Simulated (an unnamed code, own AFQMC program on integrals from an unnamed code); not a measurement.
**SiNH₅ (singlet): quantum Monte Carlo beside coupled cluster at distance N1–H4 along a hydrogen transfer = 1.393 Å, cc-pVDZ**

Aim: compute SiNH₅ (singlet) with auxiliary-field quantum Monte Carlo on the same integrals as coupled cluster, and set the energies side by side.

Computed with the unnamed code, Gaussian basis, and an in-house AFQMC program on its integrals; all values are calculated. Level: cc-pVDZ, frozen cores.

The runs, in order: PBE (unrestricted); CCSD(T) on RHF; r2SCAN (unrestricted); PBE0 (unrestricted); CCSDT(Q) on RHF; B3LYP (unrestricted); CCSD(T) on RHF; CCSD(T) on RHF; PBE (unrestricted); wB97M-V (unrestricted); B2PLYP (unrestricted); r2SCAN (unrestricted); PBE0 (unrestricted); B3LYP (unrestricted); wB97M-V (unrestricted); B2PLYP (unrestricted); Phaseless AFQMC, CISD trial on RHF; UHF; CCSD(T) on UHF; CCSDT(Q) on UHF; Phaseless AFQMC, CISD trial on UHF.

1 further run of the same task is left out (it didn't finish).

## 1. The system

The geometry derives from fragments relaxed apart (PBE0/def2-TZVP) and kept rigid, so it is no stationary point. A hydrogen atom is moved between rigid fragments.

7 atoms, charge 0, spin multiplicity 1.

Atoms are counted from 1 here; the program's logs count them from 0.

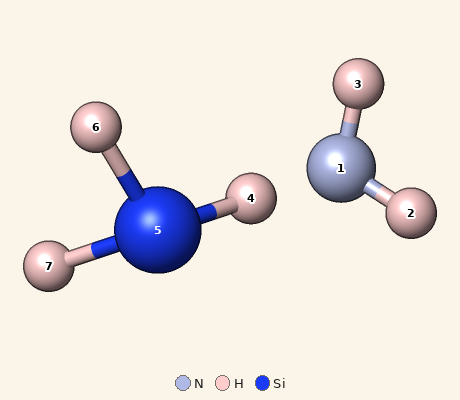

The geometry (nitrogen light blue, hydrogen pink, silicon blue); atoms are numbered from 1 in the order of the file.

As a file:

```csv
atom,x (Å),y (Å),z (Å)
N1,-1.85259,0.02530,-0.01883
H2,-2.14987,0.99313,-0.01883
H3,-2.14987,-0.37700,0.86143
H4,-0.45959,0.02530,-0.01883
Si5,0.98041,0.02530,-0.01883
H6,1.59259,-0.84898,1.07119
H7,1.59259,-0.84898,-1.10884
```

## 2. PBE (unrestricted)

The input, in.yaml:

```yaml
crystal:
  periodic: [false, false, false]
  atoms:
    - {symbol: N, position_ang: [-1.852590, 0.025300, -0.018825]}
    - {symbol: H, position_ang: [-2.149869, 0.993134, -0.018825]}
    - {symbol: H, position_ang: [-2.149869, -0.376999, 0.861435]}
    - {symbol: H, position_ang: [-0.459590, 0.025300, -0.018825]}
    - {symbol: Si, position_ang: [0.980410, 0.025300, -0.018825]}
    - {symbol: H, position_ang: [1.592591, -0.848984, 1.071187]}
    - {symbol: H, position_ang: [1.592591, -0.848984, -1.108837]}
basis:
  gaussian: {orbitals: cc-pVDZ}
magnetization: {spin_polarized: true, initial_magnetization: 0}
hamiltonian: {xc: {name: PBE}}
output: {orbitals: {seedname: orbitals}}
```

On the command line:

```bash
$ dft run in.yaml --threads 1 --pin off --events-out ev --progress --plain --max-ram 5632MiB --backend cpu
```

The log of the run (excerpt; [...] marks lines left out):

```text
Functional definition: PBE
  name "PBE"
  cite "Perdew, Burke & Ernzerhof, Phys. Rev. Lett. 77, 3865 (1996) doi:10.1103/PhysRevLett.77.3865"
  parent pbe
[...]
726 factors; their error is unknown
[...]
mean field -9438.74289170 eV, -346.8674034603 hartree, gradient 4.7e-5 eV, S^2 0.384228; 3 other end points of the search recorded, 0 dependent functions left out
reference -9438.74292624 eV, -346.8674047295 hartree; 13, 13 occupied and 44, 44 virtual orbitals, 726 factors
Total energy: -9438.74292624 eV, -346.8674047295 hartree
```

It took 2.3 s on 1 thread of AMD EPYC 7R13 (Zen 3), shared host; peak memory 1.6 GiB.

From the report: ⟨S²⟩ of the determinant 0.384 (pure singlet: 0.00).

## 3. CCSD(T) on RHF

in.yaml: that of step 2 with these lines changed.

```diff
@@ -12,4 +12,3 @@
   gaussian: {orbitals: cc-pVDZ}
-magnetization: {spin_polarized: true, initial_magnetization: 0}
-hamiltonian: {xc: {name: PBE}}
-output: {orbitals: {seedname: orbitals}}
+magnetization: {spin_polarized: false}
+correlation: {method: ccsd_t, electrons: outside_noble_gas, hamiltonian_folder: ham}
```

On the command line:

```bash
$ dft run in.yaml --threads 1 --pin off --events-out ev --progress --plain --max-ram 16896MiB --backend cuda --devices 0, --max-vram 18GiB
```

The log of the run (excerpt; [...] marks lines left out):

```text
Functional definition: HF
  name "HF"
  cite "Fock, Z. Phys. 61, 126 (1930) doi:10.1007/BF01340294"
  parent pbe
[...]
534 factors; integrals over basis functions are off by at most 1.3e-3 eV
[...]
mean field -9417.69146754 eV, -346.0937778915 hartree, gradient 2.7e-6 eV, S^2 0.000000; 0 other end points of the search recorded, 0 dependent functions left out; unrestricted orbitals would lower it
[...]
reference -9417.69146754 eV, -346.0937778915 hartree; 7, 7 occupied and 44, 44 virtual orbitals, 534 factors
second order -8.47894418 eV of doubles, -0.00000000 eV of singles
cycle   1  -9.06150165 eV  change   -5.8e-1 eV  update   9.9e-2
[...]
cycle  14  -9.60913889 eV  change    4.5e-6 eV  update   1.1e-5
perturbative correction -0.40382497 eV, -0.0148402940 hartree
Total energy: -9427.70443140 eV, -346.4617475265 hartree
```

It took 4.7 s on 1 × NVIDIA H100 80GB HBM3 with 1 thread of AMD EPYC 7R13 (Zen 3), shared host; peak host memory 1.6 GiB.

From the report: correlation -10.0130 eV; T1 0.025; largest double amplitude 0.23.

This run also writes the integrals to the folder ham.

## 4. r2SCAN (unrestricted)

in.yaml: that of step 3 with these lines changed.

```diff
@@ -12,3 +12,3 @@
   gaussian: {orbitals: cc-pVDZ}
-magnetization: {spin_polarized: false}
-correlation: {method: ccsd_t, electrons: outside_noble_gas, hamiltonian_folder: ham}
+magnetization: {spin_polarized: true, initial_magnetization: 0}
+hamiltonian: {xc: {name: r2SCAN}}
```

On the command line:

```bash
$ dft run in.yaml --threads 1 --pin off --events-out ev --progress --plain --max-ram 5632MiB --backend cpu
```

The log of the run (excerpt; [...] marks lines left out):

```text
Functional definition: r2SCAN
  name "r2SCAN"
  cite "Furness, Kaplan, Ning, Perdew & Sun, J. Phys. Chem. Lett. 11, 8208 (2020) doi:10.1021/acs.jpclett.0c02405"
  cite "Furness, Kaplan, Ning, Perdew & Sun, J. Phys. Chem. Lett. 11, 9248 (2020) doi:10.1021/acs.jpclett.0c03077"
  parent r2scan
[...]
726 factors; their error is unknown
[...]
mean field -9443.19752923 eV, -347.0311083700 hartree, gradient 2.2e-5 eV, S^2 0.648372; 3 other end points of the search recorded, 0 dependent functions left out
reference -9443.19753966 eV, -347.0311087532 hartree; 13, 13 occupied and 44, 44 virtual orbitals, 726 factors
Total energy: -9443.19753966 eV, -347.0311087532 hartree
```

Wall time 5.5 s (1 thread of AMD EPYC 7R13 (Zen 3), shared host); peak memory 1.6 GiB.

From the report: ⟨S²⟩ of the determinant 0.648 (pure singlet: 0.00). The determinant is far from a pure spin state, so its energy mixes those of several spin states (harmless only where they are near-degenerate, as at dissociation).

## 5. PBE0 (unrestricted)

in.yaml: that of step 4 with these lines changed.

```diff
@@ -13,2 +13,3 @@
 magnetization: {spin_polarized: true, initial_magnetization: 0}
-hamiltonian: {xc: {name: r2SCAN}}
+hamiltonian: {xc: {name: PBE0}}
+output: {orbitals: {seedname: orbitals}}
```

Same command.

The log of the run (excerpt; [...] marks lines left out):

```text
Functional definition: PBE0
  name "PBE0"
  cite "Adamo & Barone, J. Chem. Phys. 110, 6158 (1999) doi:10.1063/1.478522"
  cite "Perdew, Burke & Ernzerhof, Phys. Rev. Lett. 77, 3865 (1996) doi:10.1103/PhysRevLett.77.3865"
  parent pbe
[...]
534 factors; integrals over basis functions are off by at most 1.3e-3 eV
[...]
mean field -9439.57175340 eV, -346.8978635660 hartree, gradient 8.0e-5 eV, S^2 0.658055; 3 other end points of the search recorded, 0 dependent functions left out
reference -9439.57177925 eV, -346.8978645158 hartree; 13, 13 occupied and 44, 44 virtual orbitals, 534 factors
Total energy: -9439.57177925 eV, -346.8978645158 hartree
```

Wall time 3.2 s (1 thread of AMD EPYC 7R13 (Zen 3), shared host); peak memory 1.6 GiB.

From the report: ⟨S²⟩ of the determinant 0.658 (pure singlet: 0.00). The determinant is far from a pure spin state, so its energy mixes those of several spin states (harmless only where they are near-degenerate, as at dissociation).

## 6. CCSDT(Q) on RHF

in.yaml: that of step 5 with these lines changed.

```diff
@@ -12,4 +12,3 @@
   gaussian: {orbitals: cc-pVDZ}
-magnetization: {spin_polarized: true, initial_magnetization: 0}
-hamiltonian: {xc: {name: PBE0}}
-output: {orbitals: {seedname: orbitals}}
+magnetization: {spin_polarized: false}
+correlation: {method: ccsdt_q, electrons: outside_noble_gas}
```

On the command line:

```bash
$ dft run in.yaml --threads 1 --pin off --events-out ev --progress --plain --max-ram 16896MiB --backend cuda --devices 0, --max-vram 18GiB
```

The log of the run (excerpt; [...] marks lines left out):

```text
Functional definition: HF
  name "HF"
  cite "Fock, Z. Phys. 61, 126 (1930) doi:10.1007/BF01340294"
  parent pbe
[...]
1098 factors; integrals over basis functions are off by at most 2.3e-7 eV
[...]
mean field -9417.69151579 eV, -346.0937796647 hartree, gradient 2.7e-6 eV, S^2 0.000000; 0 other end points of the search recorded, 0 dependent functions left out; unrestricted orbitals would lower it
[...]
reference -9417.69151579 eV, -346.0937796647 hartree; 7, 7 occupied and 44, 44 virtual orbitals, 1098 factors
second order -8.47899457 eV of doubles, -0.00000000 eV of singles
cycle   1  -9.06149152 eV  change   -5.8e-1 eV  update   1.1e-1
[...]
cycle  22  -10.07150580 eV  change   -7.4e-7 eV  update   7.9e-7
perturbative correction -0.04795360 eV, -0.0017622622 hartree
Total energy: -9427.81097519 eV, -346.4656629383 hartree
```

It took 6.5 s on 1 × NVIDIA H100 80GB HBM3 with 1 thread of AMD EPYC 7R13 (Zen 3), shared host; peak host memory 1.6 GiB.

From the report: correlation -10.1195 eV; T1 0.031; largest double amplitude 0.33.

## 7. B3LYP (unrestricted)

in.yaml: that of step 6 with these lines changed.

```diff
@@ -12,3 +12,3 @@
   gaussian: {orbitals: cc-pVDZ}
-magnetization: {spin_polarized: false}
-correlation: {method: ccsdt_q, electrons: outside_noble_gas}
+magnetization: {spin_polarized: true, initial_magnetization: 0}
+hamiltonian: {xc: {name: B3LYP}}
```

On the command line:

```bash
$ dft run in.yaml --threads 1 --pin off --events-out ev --progress --plain --max-ram 5632MiB --backend cpu
```

The log of the run (excerpt; [...] marks lines left out):

```text
Functional definition: B3LYP
  name "B3LYP"
  cite "Stephens, Devlin, Chabalowski & Frisch, J. Phys. Chem. 98, 11623 (1994) doi:10.1021/j100096a001"
  cite "Becke, Phys. Rev. A 38, 3098 (1988) doi:10.1103/PhysRevA.38.3098"
  cite "Lee, Yang & Parr, Phys. Rev. B 37, 785 (1988) doi:10.1103/PhysRevB.37.785"
  cite "Vosko, Wilk & Nusair, Can. J. Phys. 58, 1200 (1980) doi:10.1139/p80-159"
[...]
534 factors; integrals over basis functions are off by at most 1.3e-3 eV
[...]
mean field -9445.49915730 eV, -347.1156916413 hartree, gradient 3.5e-5 eV, S^2 0.553960; 5 other end points of the search recorded, 0 dependent functions left out
reference -9445.49939166 eV, -347.1157002542 hartree; 13, 13 occupied and 44, 44 virtual orbitals, 534 factors
Total energy: -9445.49939166 eV, -347.1157002542 hartree
```

Wall time 3.3 s (1 thread of AMD EPYC 7R13 (Zen 3), shared host); peak memory 1.6 GiB.

From the report: ⟨S²⟩ of the determinant 0.554 (pure singlet: 0.00). The determinant is far from a pure spin state, so its energy mixes those of several spin states (harmless only where they are near-degenerate, as at dissociation).

## 8. CCSD(T) on RHF

in.yaml: that of step 7 with these lines changed.

```diff
@@ -11,4 +11,4 @@
 basis:
-  gaussian: {orbitals: cc-pVDZ}
-magnetization: {spin_polarized: true, initial_magnetization: 0}
-hamiltonian: {xc: {name: B3LYP}}
+  gaussian: {orbitals: def2-TZVPP}
+magnetization: {spin_polarized: false}
+correlation: {method: ccsd_t, electrons: outside_noble_gas}
```

On the command line:

```bash
$ dft run in.yaml --threads 1 --pin off --events-out ev --progress --plain --max-ram 16896MiB --backend cuda --devices 0, --max-vram 18GiB
```

The log of the run (excerpt; [...] marks lines left out):

```text
Functional definition: HF
  name "HF"
  cite "Fock, Z. Phys. 61, 126 (1930) doi:10.1007/BF01340294"
  parent pbe
[...]
819 factors; integrals over basis functions are off by at most 1.6e-3 eV
[...]
mean field -9418.60357709 eV, -346.1272972993 hartree, gradient 2.7e-6 eV, S^2 0.000000; 1 other end points of the search recorded, 0 dependent functions left out; unrestricted orbitals would lower it
[...]
reference -9418.60357709 eV, -346.1272972993 hartree; 7, 7 occupied and 130, 130 virtual orbitals, 819 factors
second order -10.44943620 eV of doubles, -0.00000000 eV of singles
cycle   1  -10.80709145 eV  change   -3.6e-1 eV  update   1.0e-1
[...]
cycle  14  -11.35862310 eV  change   -2.7e-6 eV  update   1.4e-5
perturbative correction -0.57609207 eV, -0.0211709932 hartree
Total energy: -9430.53829227 eV, -346.5658899923 hartree
```

Run time: 4.8 s. Hardware: 1 × NVIDIA H100 80GB HBM3 with 1 thread of AMD EPYC 7R13 (Zen 3), shared host; peak host memory 1.6 GiB.

From the report: correlation -11.9347 eV; T1 0.023; largest double amplitude 0.20.

## 9. CCSD(T) on RHF

in.yaml: that of step 8 with these lines changed.

```diff
@@ -11,3 +11,3 @@
 basis:
-  gaussian: {orbitals: def2-TZVPP}
+  gaussian: {orbitals: "def2-QZVPP.json"}
 magnetization: {spin_polarized: false}
```

Same command.

The log of the run (excerpt; [...] marks lines left out):

```text
Functional definition: HF
  name "HF"
  cite "Fock, Z. Phys. 61, 126 (1930) doi:10.1007/BF01340294"
  parent pbe
[...]
1629 factors; integrals over basis functions are off by at most 9.1e-4 eV
[...]
mean field -9418.92942411 eV, -346.1392719563 hartree, gradient 2.7e-6 eV, S^2 0.000000; 1 other end points of the search recorded, 0 dependent functions left out; unrestricted orbitals would lower it
[...]
reference -9418.92942411 eV, -346.1392719563 hartree; 7, 7 occupied and 264, 264 virtual orbitals, 1629 factors
second order -11.12600282 eV of doubles, -0.00000000 eV of singles
cycle   1  -11.31491951 eV  change   -1.9e-1 eV  update   1.0e-1
[...]
cycle  14  -11.87640574 eV  change   -1.1e-5 eV  update   1.4e-5
perturbative correction -0.62736687 eV, -0.0230553073 hartree
Total energy: -9431.43319672 eV, -346.5987771245 hartree
```

Run time: 7 s. Hardware: 1 × NVIDIA H100 80GB HBM3 with 1 thread of AMD EPYC 7R13 (Zen 3), shared host; peak host memory 1.6 GiB.

From the report: correlation -12.5038 eV; T1 0.023; largest double amplitude 0.19.

## 10. PBE (unrestricted)

in.yaml: that of step 9 with these lines changed.

```diff
@@ -11,4 +11,5 @@
 basis:
-  gaussian: {orbitals: "def2-QZVPP.json"}
-magnetization: {spin_polarized: false}
-correlation: {method: ccsd_t, electrons: outside_noble_gas}
+  gaussian: {orbitals: def2-TZVP}
+magnetization: {spin_polarized: true, initial_magnetization: 0}
+hamiltonian: {xc: {name: PBE}}
+output: {orbitals: {seedname: orbitals}}
```

On the command line:

```bash
$ dft run in.yaml --threads 1 --pin off --events-out ev --progress --plain --max-ram 5632MiB --backend cpu
```

The log of the run (excerpt; [...] marks lines left out):

```text
Functional definition: PBE
  name "PBE"
  cite "Perdew, Burke & Ernzerhof, Phys. Rev. Lett. 77, 3865 (1996) doi:10.1103/PhysRevLett.77.3865"
  parent pbe
[...]
627 factors; their error is unknown
[...]
mean field -9439.82329658 eV, -346.9071076073 hartree, gradient 3.6e-5 eV, S^2 0.349476; 5 other end points of the search recorded, 0 dependent functions left out
reference -9439.82333257 eV, -346.9071089297 hartree; 13, 13 occupied and 85, 85 virtual orbitals, 627 factors
Total energy: -9439.82333257 eV, -346.9071089297 hartree
```

Run time: 3.9 s. Hardware: 1 thread of AMD EPYC 7R13 (Zen 3), shared host; peak memory 1.6 GiB.

From the report: ⟨S²⟩ of the determinant 0.349 (pure singlet: 0.00).

## 11. wB97M-V (unrestricted)

in.yaml: that of step 10 with these lines changed.

```diff
@@ -11,5 +11,5 @@
 basis:
-  gaussian: {orbitals: def2-TZVP}
+  gaussian: {orbitals: cc-pVDZ}
 magnetization: {spin_polarized: true, initial_magnetization: 0}
-hamiltonian: {xc: {name: PBE}}
+hamiltonian: {xc: {name: wB97M-V}}
 output: {orbitals: {seedname: orbitals}}
```

The command is unchanged.

The log of the run (excerpt; [...] marks lines left out):

```text
Functional definition: wB97M-V
  name "wB97M-V"
  cite "Mardirossian & Head-Gordon, J. Chem. Phys. 144, 214110 (2016) doi:10.1063/1.4952647"
  cite "Becke, J. Chem. Phys. 107, 8554 (1997) doi:10.1063/1.475007"
  cite "Vydrov & Van Voorhis, J. Chem. Phys. 133, 244103 (2010) doi:10.1063/1.3521275"
  # Of w^i u^j: cxij and so on, Table III.
[...]
  gx(w, u) = 1 - cx + cx01*u + cx10*w
[...]
534 factors; integrals over basis functions are off by at most 1.3e-3 eV
193 factors; integrals over basis functions are off by at most 1.1e-5 eV
[...]
mean field -9442.81023799 eV, -347.0168756793 hartree, gradient 2.0e-5 eV, S^2 0.584790; 5 other end points of the search recorded, 0 dependent functions left out
reference -9442.81027499 eV, -347.0168770390 hartree; 13, 13 occupied and 44, 44 virtual orbitals, 534 factors
Total energy: -9442.81027499 eV, -347.0168770390 hartree
```

Wall time 14 s (1 thread of AMD EPYC 7R13 (Zen 3), shared host); peak memory 1.6 GiB.

From the report: ⟨S²⟩ of the determinant 0.585 (pure singlet: 0.00). The determinant is far from a pure spin state, so its energy mixes those of several spin states (harmless only where they are near-degenerate, as at dissociation).

## 12. B2PLYP (unrestricted)

in.yaml: that of step 11 with these lines changed.

```diff
@@ -13,3 +13,3 @@
 magnetization: {spin_polarized: true, initial_magnetization: 0}
-hamiltonian: {xc: {name: wB97M-V}}
-output: {orbitals: {seedname: orbitals}}
+hamiltonian: {xc: {name: B2PLYP}}
+correlation: {electrons: outside_noble_gas}
```

Same command.

The log of the run (excerpt; [...] marks lines left out):

```text
Functional definition: B2PLYP
  name "B2PLYP"
  cite "Grimme, J. Chem. Phys. 124, 034108 (2006) doi:10.1063/1.2148954"
  cite "Becke, Phys. Rev. A 38, 3098 (1988) doi:10.1103/PhysRevA.38.3098"
  cite "Lee, Yang & Parr, Phys. Rev. B 37, 785 (1988) doi:10.1103/PhysRevB.37.785"
[...]
534 factors; integrals over basis functions are off by at most 1.3e-3 eV
[...]
mean field -9436.96046207 eV, -346.8019003796 hartree, gradient 1.9e-6 eV, S^2 0.788382; 5 other end points of the search recorded, 0 dependent functions left out
6 core orbitals not correlated: weight in the atoms' cores, before any rotation towards them, 1.000 or more for the frozen orbitals, at most 0.000 for the correlated occupied ones
reference -9436.96061038 eV, -346.8019058297 hartree; 7, 7 occupied and 44, 44 virtual orbitals, 534 factors
second order -9.02601729 eV of doubles, -0.00000000 eV of singles
Total energy: -9439.39763505 eV, -346.8914648345 hartree
```

Wall time 3.5 s (1 thread of AMD EPYC 7R13 (Zen 3), shared host); peak memory 1.6 GiB.

From the report: ⟨S²⟩ of the determinant 0.788 (pure singlet: 0.00). The determinant is far from a pure spin state, so its energy mixes those of several spin states (harmless only where they are near-degenerate, as at dissociation).

## 13. r2SCAN (unrestricted)

in.yaml: that of step 12 with these lines changed.

```diff
@@ -11,5 +11,4 @@
 basis:
-  gaussian: {orbitals: cc-pVDZ}
+  gaussian: {orbitals: def2-TZVP}
 magnetization: {spin_polarized: true, initial_magnetization: 0}
-hamiltonian: {xc: {name: B2PLYP}}
-correlation: {electrons: outside_noble_gas}
+hamiltonian: {xc: {name: r2SCAN}}
```

Same command.

The log of the run (excerpt; [...] marks lines left out):

```text
Functional definition: r2SCAN
  name "r2SCAN"
  cite "Furness, Kaplan, Ning, Perdew & Sun, J. Phys. Chem. Lett. 11, 8208 (2020) doi:10.1021/acs.jpclett.0c02405"
  cite "Furness, Kaplan, Ning, Perdew & Sun, J. Phys. Chem. Lett. 11, 9248 (2020) doi:10.1021/acs.jpclett.0c03077"
  parent r2scan
[...]
627 factors; their error is unknown
[...]
mean field -9444.16528064 eV, -347.0666725783 hartree, gradient 1.1e-5 eV, S^2 0.640825; 3 other end points of the search recorded, 0 dependent functions left out
reference -9444.16529409 eV, -347.0666730728 hartree; 13, 13 occupied and 85, 85 virtual orbitals, 627 factors
Total energy: -9444.16529409 eV, -347.0666730728 hartree
```

Run time: 8.5 s. Hardware: 1 thread of AMD EPYC 7R13 (Zen 3), shared host; peak memory 1.6 GiB.

From the report: ⟨S²⟩ of the determinant 0.641 (pure singlet: 0.00). The determinant is far from a pure spin state, so its energy mixes those of several spin states (harmless only where they are near-degenerate, as at dissociation).

## 14. PBE0 (unrestricted)

in.yaml: that of step 13 with these lines changed.

```diff
@@ -13,2 +13,3 @@
 magnetization: {spin_polarized: true, initial_magnetization: 0}
-hamiltonian: {xc: {name: r2SCAN}}
+hamiltonian: {xc: {name: PBE0}}
+output: {orbitals: {seedname: orbitals}}
```

The command is unchanged.

The log of the run (excerpt; [...] marks lines left out):

```text
Functional definition: PBE0
  name "PBE0"
  cite "Adamo & Barone, J. Chem. Phys. 110, 6158 (1999) doi:10.1063/1.478522"
  cite "Perdew, Burke & Ernzerhof, Phys. Rev. Lett. 77, 3865 (1996) doi:10.1103/PhysRevLett.77.3865"
  parent pbe
[...]
643 factors; their error is unknown
[...]
mean field -9440.51801745 eV, -346.9326381285 hartree, gradient 1.3e-5 eV, S^2 0.643824; 3 other end points of the search recorded, 0 dependent functions left out
reference -9440.51804498 eV, -346.9326391400 hartree; 13, 13 occupied and 85, 85 virtual orbitals, 643 factors
Total energy: -9440.51804498 eV, -346.9326391400 hartree
```

Wall time 4.8 s (1 thread of AMD EPYC 7R13 (Zen 3), shared host); peak memory 1.6 GiB.

From the report: ⟨S²⟩ of the determinant 0.644 (pure singlet: 0.00). The determinant is far from a pure spin state, so its energy mixes those of several spin states (harmless only where they are near-degenerate, as at dissociation).

## 15. B3LYP (unrestricted)

in.yaml: that of step 14 with these lines changed.

```diff
@@ -13,3 +13,2 @@
 magnetization: {spin_polarized: true, initial_magnetization: 0}
-hamiltonian: {xc: {name: PBE0}}
-output: {orbitals: {seedname: orbitals}}
+hamiltonian: {xc: {name: B3LYP}}
```

Launched as before.

The log of the run (excerpt; [...] marks lines left out):

```text
Functional definition: B3LYP
  name "B3LYP"
  cite "Stephens, Devlin, Chabalowski & Frisch, J. Phys. Chem. 98, 11623 (1994) doi:10.1021/j100096a001"
  cite "Becke, Phys. Rev. A 38, 3098 (1988) doi:10.1103/PhysRevA.38.3098"
  cite "Lee, Yang & Parr, Phys. Rev. B 37, 785 (1988) doi:10.1103/PhysRevB.37.785"
  cite "Vosko, Wilk & Nusair, Can. J. Phys. 58, 1200 (1980) doi:10.1139/p80-159"
[...]
636 factors; their error is unknown
[...]
mean field -9446.62079344 eV, -347.1569110094 hartree, gradient 1.6e-5 eV, S^2 0.527722; 5 other end points of the search recorded, 0 dependent functions left out
reference -9446.62102173 eV, -347.1569193990 hartree; 13, 13 occupied and 85, 85 virtual orbitals, 636 factors
Total energy: -9446.62102173 eV, -347.1569193990 hartree
```

Run time: 4.9 s. Hardware: 1 thread of AMD EPYC 7R13 (Zen 3), shared host; peak memory 1.6 GiB.

From the report: ⟨S²⟩ of the determinant 0.528 (pure singlet: 0.00). The determinant is far from a pure spin state, so its energy mixes those of several spin states (harmless only where they are near-degenerate, as at dissociation).

(Continued in part 2 of 2.)
